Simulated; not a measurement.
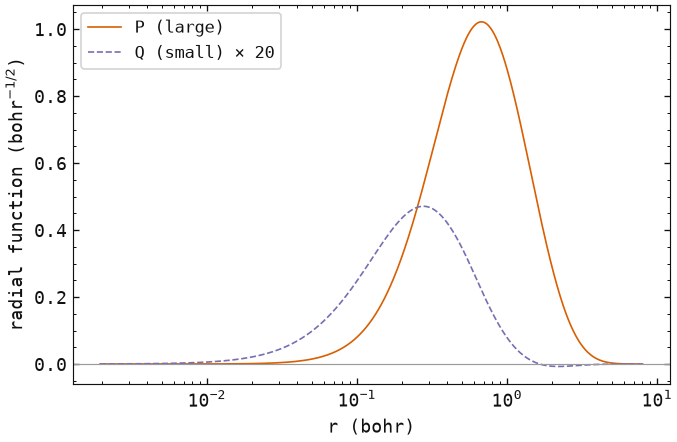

Fe³⁺ (Z = 26, 23 electrons); electrons: [Ar] 3d4 4p1 (3d3/2: 4, 4p1/2: 1). The calculation used the in-house radial solver at this level: Dirac Kohn-Sham, BLYP, spin-unpolarised, spherical densities, finite nucleus.

```
Z 26
configuration [Ar] 3d4 3d0 4p1 4p0
relativity Dirac
functional b88,lyp
spin unpolarised
j_filling energy
nucleus finite rms 3.7377 fm
c 137.035999084
```

The plot shows the large and small radial components of the 3d3/2 spinor.

Question: Describe it and give its main numbers.

Answer: The spinor has κ = 2: the large component has l = 2 and 0 radial nodes, the small one has l = 1. The small component carries 0.023 % of the norm; ⟨r⟩ = 0.934 bohr and the eigenvalue is −51.7 eV.

The run behind this took 0.13 s of wall time on one thread (processor not recorded).
